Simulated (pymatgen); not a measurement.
# Which form of Li₃InBr₆?

Li₃InBr₆ is shown here in two structures: trigonal P3̄1c with a = 6.938 Å and c = 12.715 Å, and monoclinic C2/c with a = 6.754 Å, b = 11.676 Å, c = 13.022 Å and β = 100.4°; both cells were computed by DFT. Both X-ray powder patterns were calculated from the crystal structure from 0° to 25° for Cu Kα radiation (1.5418 Å) (kinematic theory, neutral, spherical atoms, the atoms at rest). Lines under 1 % of the strongest are left out.

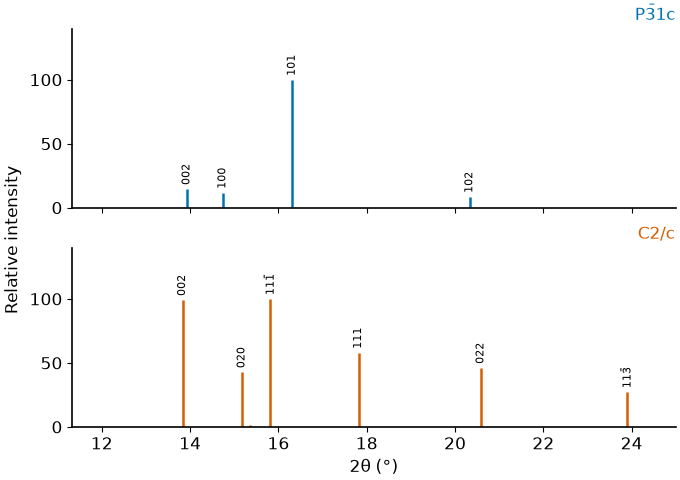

A line at 17.82° (58 %) points to C2/c: P3̄1c has none within 0.6° of it. The P3̄1c form takes 26.5 Å³ an atom, the C2/c form 25.2 Å³. The simulation doesn't tell which of the two is stable.

What the underlying runs cost (pymatgen, X-ray powder pattern, Li3InBr6): 2 runs, 1.4 s each, on 1 thread of Arm Neoverse V1, shared host.
